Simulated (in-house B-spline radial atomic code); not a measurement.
# Eu²¹⁺: ionisation energy by several methods

Aim: the ionisation energy of Eu²¹⁺ by several methods, each as the difference of two self-consistent energies (Eu²¹⁺ and the next ion, [Kr] 4d5).

The numbers are computed with in-house B-spline radial atomic code version 1 (scalar-relativistic (X2C), several functionals, spin-polarised; spherical all-electron atom at the radial basis limit), except any that are marked as measured or tabulated.

## Step 1: Starting point

```
element       : europium (Z = 63)
charge        : +21
electrons     : 42
configuration : [Kr] 4d6
nucleus       : Fermi, rms radius 5.112 fm
```

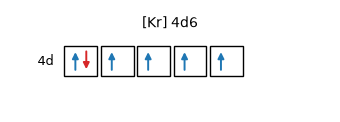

The shells outside the core, filled by Hund's rule for the drawing.

Where spins are not typed, each open shell is filled with up spins first.

## Step 2: M06-L

Settings of the run:

```ini
Z = 63
electrons = 42.0
configuration = [Kr] 4d6
hamiltonian = x2c
method = m06l
spin_polarised = True
nucleus = fermi
rms_radius = 5.1115
mass_number = 153
atomic_mass = 152.921236789
speed_of_light = 137.035999084
```

Results of the run (chosen fields of its result record, rounded):

```text
status: converged
warnings: ["restarted with heavier damping", "states collapsed into the nucleus by a negative tau potential were left out of the aufbau"]
scf [iteration, energy, orbital gradient]:
  - [1, -10664.8508154, 0.25]
  - [2, -10664.8790451, 0.00429]
  - [3, -10664.8790583, 0.00343]
  - [4, -10664.8790664, 0.00275]
  - [5, -10664.8790714, 0.0022]
  - [6, -10664.8790746, 0.00176]
  - [7, -10664.8790766, 0.00141]
  - [8, -10664.8790779, 0.00114]
  - [9, -10664.8790787, 0.000912]
  - [10, -10664.8790792, 0.000733]
  - [11, -10664.8790795, 0.000593]
  - [12, -10664.8790797, 0.000485]
  - [13, -10664.8790798, 0.000397]
  - [14, -10664.8790799, 0.000324]
  - [15, -10664.87908, 0.000265]
  - [16, -10664.87908, 0.000216]
  - [17, -10664.8790801, 1.75e-05]
  - [18, -10664.8790801, 1.72e-06]
  - [19, -10664.8790801, 1.15e-06]
  - [20, -10664.8790801, 5.8e-07]
energy [hartree]: {"total": -10664.8790801, "kinetic": 11616.198236, "nuclear": -25255.1379064, "coulomb": 3197.92610308, "xc": -223.865512738}
orbitals [hartree, bohr; first row names the columns]:
  - ["name", "occ", "eps", "<r>", "<r^2>", "<1/r>", "r_max"]
  - ["1s up", 1.0, -1797.1083, 0.021614, 0.00064621, 75.165, 0.01337]
  - ["1s down", 1.0, -1797.1047, 0.021614, 0.00064621, 75.165, 0.01337]
  - ["2s up", 1.0, -314.25871, 0.094381, 0.010583, 17.356, 0.080353]
  - ["2s down", 1.0, -314.1162, 0.094364, 0.01058, 17.36, 0.080336]
  - ["2p up", 3.0, -282.54444, 0.083492, 0.008526, 15.361, 0.064772]
  - ["2p down", 3.0, -282.43368, 0.083471, 0.0085218, 15.365, 0.06476]
  - ["3s up", 1.0, -86.150132, 0.24764, 0.070207, 6.2663, 0.22815]
  - ["3s down", 1.0, -86.089857, 0.2475, 0.070098, 6.2659, 0.22828]
  - ["3p up", 3.0, -76.165414, 0.24604, 0.070233, 5.7031, 0.22364]
  - ["3p down", 3.0, -76.09105, 0.24586, 0.070097, 5.7035, 0.22378]
  - ["3d up", 5.0, -62.748087, 0.22453, 0.059183, 5.3547, 0.18363]
  - ["3d down", 5.0, -62.623626, 0.22446, 0.05911, 5.3539, 0.18382]
  - ["4s up", 1.0, -32.693402, 0.53549, 0.32193, 2.7352, 0.51371]
  - ["4s down", 1.0, -32.31858, 0.53649, 0.32315, 2.7271, 0.51436]
  - ["4p up", 3.0, -29.158134, 0.55517, 0.34799, 2.5151, 0.53047]
  - ["4p down", 3.0, -28.791784, 0.5567, 0.34995, 2.5057, 0.53088]
  - ["4d up", 5.0, -24.202049, 0.57337, 0.37534, 2.3013, 0.53837]
  - ["4d down", 1.0, -23.844452, 0.57606, 0.37914, 2.2912, 0.53901]
sum_r [bohr^k]: {"-1": 411.843, "1": 12.79918, "2": 6.221083}
radius_at_0.001 [bohr]: 1.48
radius_enclosing [bohr]: {"0.5": 0.2317, "0.9": 0.6447, "0.99": 0.9474}
slater [hartree]:
  F0(4p up,4p up): 1.6146
  F2(4p up,4p up): 0.84985
  F0(4p up,4p down): 1.6125
  F2(4p up,4p down): 0.84889
  F0(4p up,4d up): 1.5877
  F2(4p up,4d up): 0.82257
  G1(4p up,4d up): 1.0352
  G3(4p up,4d up): 0.65902
  F0(4p up,4d down): 1.584
  F2(4p up,4d down): 0.82017
  F0(4p down,4p down): 1.6103
  F2(4p down,4p down): 0.84795
  F0(4p down,4d up): 1.5857
  F2(4p down,4d up): 0.82177
  F0(4p down,4d down): 1.582
  F2(4p down,4d down): 0.81939
  G1(4p down,4d down): 1.0317
  G3(4p down,4d down): 0.65626
  F0(4d up,4d up): 1.5649
  F2(4d up,4d up): 0.8052
  F4(4d up,4d up): 0.54696
  F0(4d up,4d down): 1.5613
  F2(4d up,4d down): 0.80302
  F4(4d up,4d down): 0.54523
  F0(4d down,4d down): 1.5578
  F2(4d down,4d down): 0.80088
  F4(4d down,4d down): 0.54353
ionisation_energy [hartree]: 24.5169744
```

Run time: 2.8 s. Hardware: 1 thread, shared host.

The run also solves the next ion with the same method; the record keeps the difference, ionisation_energy. radius_at_0.001 is where the density falls to 0.001 electrons per bohr³. Meta-GGA runs start from a PBE run whose iterations are not counted.

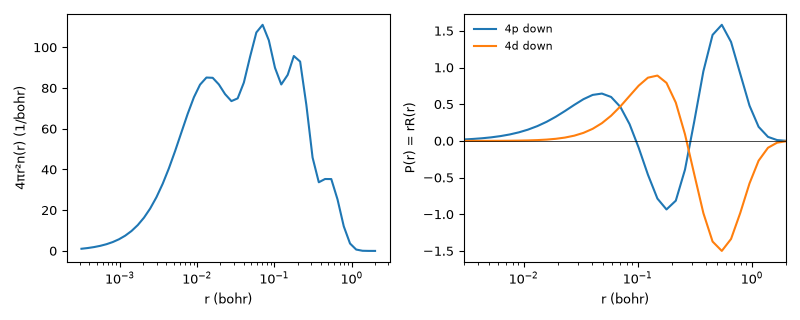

Radial density (left) and the radial functions of 4p down, 4d down (right).

On the record's full grid the radial density has clear maxima near r = 0.013, 0.070, 0.18, 0.45 bohr.

## Step 3: RPBE

Changes to the settings of step 2:

```diff
@@ -4,3 +4,3 @@
 hamiltonian = x2c
-method = m06l
+method = rpbe,pbe
 spin_polarised = True
```

From the record:

```text
status: converged
scf [iteration, energy, orbital gradient]:
  - [1, -10625.3779909, 2.82]
  - [2, -10660.4127573, 0.859]
  - [3, -10664.6248922, 0.277]
  - [4, -10665.0913588, 0.0904]
  - [5, -10665.1394274, 0.0332]
  - [6, -10665.1465122, 0.000897]
  - [7, -10665.1465172, 3.06e-05]
  - [8, -10665.1465172, 8.38e-07]
  - [9, -10665.1465172, 6.15e-09]
energy [hartree]: {"total": -10665.1465172, "kinetic": 11618.2043956, "nuclear": -25257.4021909, "coulomb": 3198.13444929, "xc": -224.0831713}
orbitals [hartree, bohr; first row names the columns]:
  - ["name", "occ", "eps", "<r>"]
  - ["1s up", 1.0, -1794.6377, 0.021611]
  - ["1s down", 1.0, -1794.6369, 0.021611]
  - ["2s up", 1.0, -312.88309, 0.094447]
  - ["2s down", 1.0, -312.77612, 0.094437]
  - ["2p up", 3.0, -281.55208, 0.083473]
  - ["2p down", 3.0, -281.46851, 0.083458]
  - ["3s up", 1.0, -85.448396, 0.2483]
  - ["3s down", 1.0, -85.400657, 0.24818]
  - ["3p up", 3.0, -75.661059, 0.24641]
  - ["3p down", 3.0, -75.606307, 0.24626]
  - ["3d up", 5.0, -62.452915, 0.22452]
  - ["3d down", 5.0, -62.365012, 0.22447]
  - ["4s up", 1.0, -32.405944, 0.53585]
  - ["4s down", 1.0, -32.122262, 0.53615]
  - ["4p up", 3.0, -28.96044, 0.55555]
  - ["4p down", 3.0, -28.680097, 0.55621]
  - ["4d up", 5.0, -24.131475, 0.57336]
  - ["4d down", 1.0, -23.855578, 0.57462]
sum_r [bohr^k]: {"-1": 411.8888, "1": 12.80102, "2": 6.227438}
ionisation_energy [hartree]: 24.5434713
```

It took 0.26 s on 1 thread, shared host.

## Step 4: exchange-only LDA

Changes to the settings of step 3:

```diff
@@ -4,3 +4,3 @@
 hamiltonian = x2c
-method = rpbe,pbe
+method = lda,
 spin_polarised = True
```

From the record:

```text
status: converged
scf [iteration, energy, orbital gradient]:
  - [1, -10612.2148669, 2.77]
  - [2, -10646.7202424, 0.884]
  - [3, -10651.1493687, 0.275]
  - [4, -10651.6288014, 0.0878]
  - [5, -10651.6762171, 0.0343]
  - [6, -10651.6836832, 0.00113]
  - [7, -10651.6836894, 2.08e-05]
  - [8, -10651.6836894, 6.71e-07]
  - [9, -10651.6836894, 6.21e-09]
energy [hartree]: {"total": -10651.6836894, "kinetic": 11603.0321684, "nuclear": -25240.9976601, "coulomb": 3196.77335693, "xc": -210.49155458}
orbitals [hartree, bohr; first row names the columns]:
  - ["name", "occ", "eps", "<r>"]
  - ["1s up", 1.0, -1792.5607, 0.021633]
  - ["1s down", 1.0, -1792.5568, 0.021633]
  - ["2s up", 1.0, -312.49176, 0.094528]
  - ["2s down", 1.0, -312.38531, 0.09452]
  - ["2p up", 3.0, -281.37257, 0.083497]
  - ["2p down", 3.0, -281.28549, 0.083486]
  - ["3s up", 1.0, -85.273148, 0.24869]
  - ["3s down", 1.0, -85.199359, 0.24855]
  - ["3p up", 3.0, -75.546073, 0.24668]
  - ["3p down", 3.0, -75.467896, 0.24651]
  - ["3d up", 5.0, -62.359297, 0.22468]
  - ["3d down", 5.0, -62.259862, 0.22458]
  - ["4s up", 1.0, -32.275263, 0.53625]
  - ["4s down", 1.0, -31.992174, 0.53643]
  - ["4p up", 3.0, -28.849145, 0.55595]
  - ["4p down", 3.0, -28.568795, 0.55641]
  - ["4d up", 5.0, -24.041836, 0.57363]
  - ["4d down", 1.0, -23.764795, 0.57454]
sum_r [bohr^k]: {"-1": 411.5955, "1": 12.80878, "2": 6.237096}
ionisation_energy [hartree]: 24.4539117
```

Wall time 0.33 s (1 thread, shared host).

## Step 5: PBEsol

Changes to the settings of step 4:

```diff
@@ -4,3 +4,3 @@
 hamiltonian = x2c
-method = lda,
+method = pbesol
 spin_polarised = True
```

From the record:

```text
status: converged
scf [iteration, energy, orbital gradient]:
  - [1, -10620.9617088, 2.8]
  - [2, -10655.8120341, 0.869]
  - [3, -10660.1125331, 0.277]
  - [4, -10660.5849802, 0.0894]
  - [5, -10660.6330262, 0.0337]
  - [6, -10660.6402588, 0.00105]
  - [7, -10660.6402646, 2.16e-05]
  - [8, -10660.6402646, 6.52e-07]
  - [9, -10660.6402646, 3.24e-09]
energy [hartree]: {"total": -10660.6402646, "kinetic": 11611.6697776, "nuclear": -25250.5096375, "coulomb": 3197.72506505, "xc": -219.52546974}
orbitals [hartree, bohr; first row names the columns]:
  - ["name", "occ", "eps", "<r>"]
  - ["1s up", 1.0, -1793.7389, 0.021621]
  - ["1s down", 1.0, -1793.7367, 0.021621]
  - ["2s up", 1.0, -312.74635, 0.094483]
  - ["2s down", 1.0, -312.64061, 0.094474]
  - ["2p up", 3.0, -281.50804, 0.083484]
  - ["2p down", 3.0, -281.42369, 0.083471]
  - ["3s up", 1.0, -85.410577, 0.24846]
  - ["3s down", 1.0, -85.352817, 0.24834]
  - ["3p up", 3.0, -75.649483, 0.24652]
  - ["3p down", 3.0, -75.585993, 0.24637]
  - ["3d up", 5.0, -62.450827, 0.22459]
  - ["3d down", 5.0, -62.359571, 0.22452]
  - ["4s up", 1.0, -32.381116, 0.53597]
  - ["4s down", 1.0, -32.107182, 0.5362]
  - ["4p up", 3.0, -28.943701, 0.55564]
  - ["4p down", 3.0, -28.672603, 0.55616]
  - ["4d up", 5.0, -24.123617, 0.57329]
  - ["4d down", 1.0, -23.855957, 0.57431]
sum_r [bohr^k]: {"-1": 411.7648, "1": 12.80241, "2": 6.228699}
ionisation_energy [hartree]: 24.5452822
```

Run time: 0.24 s. Hardware: 1 thread, shared host.

## Step 6: Hartree-Fock

Changes to the settings of step 5:

```diff
@@ -4,3 +4,3 @@
 hamiltonian = x2c
-method = pbesol
+method = hf
 spin_polarised = True
```

From the record:

```text
status: converged
scf [iteration, energy, orbital gradient]:
  - [1, -10622.456772, 2.83]
  - [2, -10659.9832359, 0.717]
  - [3, -10662.0241593, 0.258]
  - [4, -10662.3125821, 0.0928]
  - [5, -10662.3573607, 0.0263]
  - [6, -10662.3603093, 0.000508]
  - [7, -10662.360311, 5.36e-05]
  - [8, -10662.360311, 4.08e-06]
  - [9, -10662.360311, 6.79e-08]
energy [hartree]: {"total": -10662.360311, "kinetic": 11615.2437726, "nuclear": -25253.959721, "coulomb": 3196.89859455, "exact_exchange": -220.542957214}
orbitals [hartree, bohr; first row names the columns]:
  - ["name", "occ", "eps", "<r>"]
  - ["1s up", 1.0, -1813.4707, 0.021607]
  - ["1s down", 1.0, -1813.4663, 0.021606]
  - ["2s up", 1.0, -320.41779, 0.094353]
  - ["2s down", 1.0, -320.21143, 0.094331]
  - ["2p up", 3.0, -288.02993, 0.083506]
  - ["2p down", 3.0, -287.82053, 0.083471]
  - ["3s up", 1.0, -88.985565, 0.24744]
  - ["3s down", 1.0, -88.891414, 0.24716]
  - ["3p up", 3.0, -78.650483, 0.24569]
  - ["3p down", 3.0, -78.540337, 0.24531]
  - ["3d up", 5.0, -64.710136, 0.22381]
  - ["3d down", 5.0, -64.477937, 0.22431]
  - ["4s up", 1.0, -33.998052, 0.5365]
  - ["4s down", 1.0, -33.342608, 0.53717]
  - ["4p up", 3.0, -30.262365, 0.55587]
  - ["4p down", 3.0, -29.480392, 0.55784]
  - ["4d up", 5.0, -24.886401, 0.57496]
  - ["4d down", 1.0, -24.496332, 0.57678]
sum_r [bohr^k]: {"-1": 411.819, "1": 12.80734, "2": 6.23561}
ionisation_energy [hartree]: 24.4500548
```

Wall time 0.37 s (1 thread, shared host).

## Step 7: Results

| method | rung | total energy (hartree) | ΔSCF (eV) | −ε highest (eV) | ΔSCF less tabulated (eV) |
| --- | --- | --- | --- | --- | --- |
| exchange-only LDA | LDA | -10651.6837 | 665.42 | 646.67 (4d down) | -1.58 |
| RPBE | GGA | -10665.1465 | 667.86 | 649.14 (4d down) | +0.86 |
| PBEsol | GGA | -10660.6403 | 667.91 | 649.15 (4d down) | +0.91 |
| M06-L | meta-GGA | -10664.8791 | 667.14 | 648.84 (4d down) | +0.14 |
| Hartree-Fock | Hartree-Fock | -10662.3603 | 665.32 | 666.58 (4d down) | -1.68 |

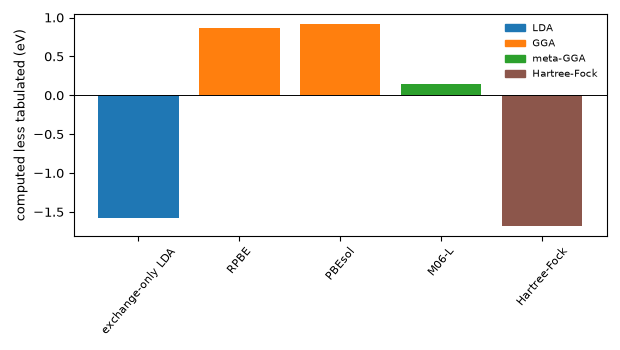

Error of each method against the tabulated value; one colour a rung.

**Reading.** Tables give 667 ± 4 eV (tabulated theoretical; NIST Atomic Spectra Database) for the ionisation energy. M06-L misses by +0.14 eV, the least, and Hartree-Fock by -1.68 eV (0.25 %), the most. Mean absolute error by rung (exchange-only levels left out): GGA 0.89 eV, meta-GGA 0.14 eV, Hartree-Fock 1.68 eV. The table's own uncertainty is as large as these misses, so the order means little. Relativistic terms that these runs lack can be as large as the gaps between close methods, so the nearest may be so by luck. Spin-orbit coupling is left out. Open shells are averaged (over orientations, and over spins where the run is restricted), while tables refer to the lowest levels.

Members of this set that are not shown: 2 used exact exchange with fractional occupations of an open shell, which is unsound here.

What each method cost (CPU seconds, one thread, shared host; runs marked * also made radial tables):

| method | CPU time | miss (eV) |
| --- | --- | --- |
| PBEsol | 0.24 s | +0.91 |
| RPBE* | 0.26 s | +0.86 |
| exchange-only LDA | 0.33 s | -1.58 |
| Hartree-Fock | 0.37 s | -1.68 |
| M06-L* | 2.8 s | +0.14 |
